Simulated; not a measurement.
# AlH5SSi2: inputs that go wrong

Aim: try 3 inputs for AlH5SSi2 as typed, read how each ends, and find what has to change.

Computed with an electronic-structure code, Gaussian basis. Level: the settings change from run to run.

### 1 The relaxed structure

An earlier PBE0-D4 in a triple-zeta def2 set relaxation fixed the geometry.

SMILES `[SiH3][SiH]1[AlH][S]1`, 9 atoms, charge 0, spin multiplicity 1.

Atoms are counted from 1 here; the program's logs count them from 0.

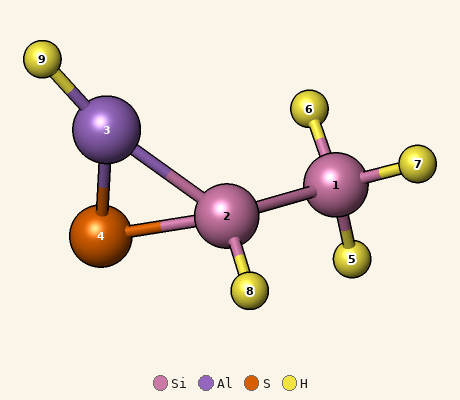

The structure; silicon pink, aluminium purple, sulfur orange, hydrogen yellow; atoms are numbered from 1 in the order of the file.

### 2 Attempt 1

in.yaml reads:

```yaml
crystal:
  periodic: [false, false, false]
  atoms:
    - {symbol: Si, position_ang: [-0.695110, 1.596505, 0.010464]}
    - {symbol: Si, position_ang: [0.609231, -0.251488, -0.552392]}
    - {symbol: Al, position_ang: [0.901732, -2.134378, 0.778218]}
    - {symbol: S, position_ang: [-0.618970, -2.084409, -0.764300]}
    - {symbol: H, position_ang: [-1.654857, 1.934683, -1.075667]}
    - {symbol: H, position_ang: [-1.458533, 1.283298, 1.247703]}
    - {symbol: H, position_ang: [0.172558, 2.779302, 0.265823]}
    - {symbol: H, position_ang: [1.426781, 0.002545, -1.772800]}
    - {symbol: H, position_ang: [1.405767, -3.172458, 1.845851]}
basis:
  gaussian: {orbitals: def2-TZVPD}
hamiltonian: {xc: {name: B3LYP-D3}}
scf: {lower_state_search: light}
output: {forces: true}
```

The run is started by

```sh
dft run in.yaml --threads 2 --pin off --events-out ev --progress --plain --max-ram 4352MiB
```

Log:

```text
Error: YAML parse error: error: line 15 column 19: hamiltonian.xc: no functional is named "B3LYP-D3"; the names, which are not case-sensitive, are SVWN5, SPW92, PBE, PBE0, PBEsol, revPBE, revPBE0, RPBE, rPW86-PBE, HSE06, wPBEh, LC-wPBE, HISS, HF, BLYP, B3LYP, B3LYP5, BHLYP, CAM-B3LYP, r2SCAN, r2SCANh, r2SCAN0, r2SCAN50, B97, wB97, wB97X, wB97X-V, B97M-V, wB97M-V, B2PLYP, B2GP-PLYP, PBE0-DH, PBE-QIDH
  --> <input>:15:19
   |
13 | basis:
14 |   gaussian: {orbitals: def2-TZVPD}
15 | hamiltonian: {xc: {name: B3LYP-D3}}
   |                   ^ hamiltonian.xc: no functional is named "B3LYP-D3"; the names, which are not case-sensitive, are SVWN5, SPW92, PBE, PBE0, PBEsol, revPBE, revPBE0, RPBE, rPW86-PBE, HSE06, wPBEh, LC-wPBE, HISS, HF, BLYP, B3LYP, B3LYP5, BHLYP, CAM-B3LYP, r2SCAN, r2SCANh, r2SCAN0, r2SCAN50, B97, wB97, wB97X, wB97X-V, B97M-V, wB97M-V, B2PLYP, B2GP-PLYP, PBE0-DH, PBE-QIDH
16 | scf: {lower_state_search: light}
17 | output: {forces: true}
   |
```

Run time: 0.05 s. Hardware: 2 threads of Arm Neoverse V1, shared host.

Diagnosis: The program refused the input. The method's name isn't one that the program takes here. Fix: name a functional that the program knows.

### 3 Attempt 2

in.yaml reads:

```yaml
crystal:
  periodic: [false, false, false]
  atoms:
    - {symbol: Si, position_ang: [-0.770488, 1.641153, -0.022343]}
    - {symbol: Si, position_ang: [0.606480, -0.440899, -0.538143]}
    - {symbol: Al, position_ang: [0.974981, -1.974541, 0.893993]}
    - {symbol: S, position_ang: [-0.533368, -2.022138, -0.920239]}
    - {symbol: H, position_ang: [-1.757786, 1.864049, -1.138747]}
    - {symbol: H, position_ang: [-1.489313, 1.230914, 1.209885]}
    - {symbol: H, position_ang: [0.104167, 2.872492, 0.200092]}
    - {symbol: H, position_ang: [1.366082, -0.087245, -1.696295]}
    - {symbol: H, position_ang: [1.308737, -3.107668, 1.882369]}
basis:
  gaussian: {orbitals: def2-mTZVP}
total_charge: 1
magnetization: {spin_polarized: true, initial_magnetization: 1}
hamiltonian: {xc: {name: SPW92}, pseudopotentials: {relativity: none}}
relax: {f_tol: 0.0001, max_steps: 2}
output: {forces: true}
```

Same command.

Log:

```text
Functional definition: SPW92
  name "SPW92"
  cite "Dirac, Proc. Camb. Phil. Soc. 26, 376 (1930) doi:10.1017/S0305004100016108"
  cite "Slater, Phys. Rev. 81, 385 (1951) doi:10.1103/PhysRev.81.385"
  cite "Perdew & Wang, Phys. Rev. B 45, 13244 (1992) doi:10.1103/PhysRevB.45.13244"
  exchange = slater_x
  correlation = pw_c
1105 factors; their error is unknown
mean field evaluation 1: about -33125.5887 eV, gradient 2.6e1 eV
mean field evaluation 2: about -33108.1547 eV, gradient 5.4e1 eV
mean field evaluation 4: about -33130.1108 eV, gradient 8.6e0 eV
mean field evaluation 8: about -33130.5908 eV, gradient 8.2e-2 eV
mean field evaluation 16: about -33130.5593 eV, gradient 8.9e-5 eV
mean field -33130.55929025 eV, -1217.5255972170 hartree, gradient 1.7e-5 eV, S^2 0.751439; 3 other end points of the search recorded, 0 dependent functions left out
the calculation of the forces begins
reference -33130.55933978 eV, -1217.5255990371 hartree; 31, 30 occupied and 72, 73 virtual orbitals, 1105 factors
relax step   1: F+E_penalty+E_count = -33130.55929025 eV  Δ(F+E_penalty+E_count) = +0.000e0 eV  max|allowed force component| = 4.591e0 eV/Å  Δτ_max = 0.0000 Å  (64 SCF iters, accepted)
these checks for a lower state are left out or cut short: starts, cluster_reference, orbital_swaps, neighbouring_geometries, increment
1105 factors; their error is unknown
mean field evaluation 32: about -33131.4217 eV, gradient 3.9e-1 eV
mean field -33131.40494283 eV, -1217.5566743762 hartree, gradient 1.6e-5 eV, S^2 0.751014; 0 other end points of the search recorded, 0 dependent functions left out
the calculation of the forces begins
reference -33131.40499231 eV, -1217.5566761944 hartree; 31, 30 occupied and 72, 73 virtual orbitals, 1105 factors
relax step   2: F+E_penalty+E_count = -33131.40494283 eV  Δ(F+E_penalty+E_count) = -8.457e-1 eV  max|allowed force component| = 1.504e0 eV/Å  Δτ_max = 0.1947 Å  (35 SCF iters, accepted)
Error: geometry relaxation did not converge after 2 steps: max|allowed force component| = 1.50e0 eV/Å (threshold 1.0e-4). Raise `relax.max_steps` over both its present limit and 2, loosen `relax.f_tol`, or start from a geometry closer to equilibrium. Where this run's directory can be resumed (`checkpoint.write`), a resume goes on for up to `relax.max_steps` more
```

Run time: 4.1 s. Hardware: 2 threads of Arm Neoverse V1, shared host.

**Diagnosis.** The run did not converge. The relaxation is allowed too few steps for its threshold. The start was also shaken off the relaxed geometry, so there is far to go. It also asks for charge 1 and multiplicity 2, another species or state than the molecule above. Fix: raise relax.max_steps, and set charge and spin to those of the species named.

### 4 Attempt 3

in.yaml reads:

```yaml
crystal:
  periodic: [false, false, false]
  atoms:
    - {symbol: Si, position_ang: [-0.695110, 1.596505, 0.010464]}
    - {symbol: Si, position_ang: [0.609231, -0.251488, -0.552392]}
    - {symbol: Al, position_ang: [0.901732, -2.134378, 0.778218]}
    - {symbol: S, position_ang: [-0.618970, -2.084409, -0.764300]}
    - {symbol: H, position_ang: [-1.654857, 1.934683, -1.075667]}
    - {symbol: H, position_ang: [-1.458533, 1.283298, 1.247703]}
    - {symbol: H, position_ang: [0.172558, 2.779302, 0.265823]}
    - {symbol: H, position_ang: [1.426781, 0.002545, -1.772800]}
    - {symbol: H, position_ang: [1.405767, -3.172458, 1.845851]}
basis:
  gaussian: {orbitals: cc-pVDZ, final_grid: {core_spheres: 1, valence_spheres: 1, degree: 1}}
hamiltonian: {xc: {name: PBE}}
accuracy: high
output: {forces: true}
```

Same command.

Log:

```text
Functional definition: PBE
  name "PBE"
  cite "Perdew, Burke & Ernzerhof, Phys. Rev. Lett. 77, 3865 (1996) doi:10.1103/PhysRevLett.77.3865"
  parent pbe
  parameter kappa = 0.804
  parameter beta = 0.06672455060314922
  exchange = pbe_x(kappa = kappa, mu = beta*pi^2/3)
  correlation = pbe_c(beta = beta)
2259 factors; integrals over basis functions are off by at most 4.0e-9 eV
mean field evaluation 1: about -33250.5539 eV, gradient 2.3e1 eV
mean field evaluation 2: about -33247.1872 eV, gradient 3.9e1 eV
mean field evaluation 4: about -33252.7690 eV, gradient 3.2e0 eV
mean field evaluation 8: about -33228.9297 eV, gradient 7.1e1 eV
mean field evaluation 16: about -33288.8250 eV, gradient 1.9e1 eV
mean field evaluation 32: about -33295.3872 eV, gradient 1.8e0 eV
mean field -33295.64616979 eV, -1223.5924281402 hartree, gradient 4.4e-8 eV, S^2 0.000000; 2 other end points of the search recorded, 0 dependent functions left out
the calculation of the forces begins
reference -33295.64618887 eV, -1223.5924288415 hartree; 31, 31 occupied and 66, 66 virtual orbitals, 2259 factors
Total energy: -33295.64618887 eV, -1223.5924288415 hartree
Atom 0 at    -0.695110     1.596505     0.010464 Å, force    -2.111271     1.009517     8.258244 eV/Å
Atom 1 at     0.609231    -0.251488    -0.552392 Å, force     1.260633     9.912536   -13.800979 eV/Å
Atom 2 at     0.901732    -2.134378     0.778218 Å, force     0.110184     0.858299    -5.297804 eV/Å
Atom 3 at    -0.618970    -2.084409    -0.764300 Å, force    -2.855873    -1.184815     1.858197 eV/Å
Atom 4 at    -1.654857     1.934683    -1.075667 Å, force    -0.137685    -8.271200     3.697250 eV/Å
Atom 5 at    -1.458533     1.283298     1.247703 Å, force     1.854045     3.693320   -12.001631 eV/Å
Atom 6 at     0.172558     2.779302     0.265823 Å, force     2.906669    -0.124158     2.456149 eV/Å
Atom 7 at     1.426781     0.002545    -1.772800 Å, force    -2.750011    -4.372417    12.254061 eV/Å
Atom 8 at     1.405767    -3.172458     1.845851 Å, force     1.723308    -1.521083     2.576514 eV/Å
Dipole moment:     0.910169     1.634663    -0.115140 e Å
```

Run time: 5.5 s. Hardware: 2 threads of Arm Neoverse V1, shared host.

Diagnosis: It ended without an error, which proves nothing about the input. The integration grid is far too coarse. Its energy carries the error of the grid. Fix: drop final_grid and take the default grid.

### 5 How the tries ended

| attempt | level | ended | cause | time |
| --- | --- | --- | --- | --- |
| 1 | B3LYP-D3/def2-TZVPD | refused | the method's name isn't one that the program takes here | 0.05 s |
| 2 | SPW92/def2-mTZVP | not converged | the relaxation is allowed too few steps for its threshold | 4.1 s |
| 3 | PBE/cc-pVDZ | converged | the integration grid is far too coarse | 5.5 s |

1 refused, 1 not converged, 1 converged. A refusal costs next to no computing time. The dangerous case is the input that converges on a wrong geometry, charge, spin, basis or grid: often only a look at the input shows it.
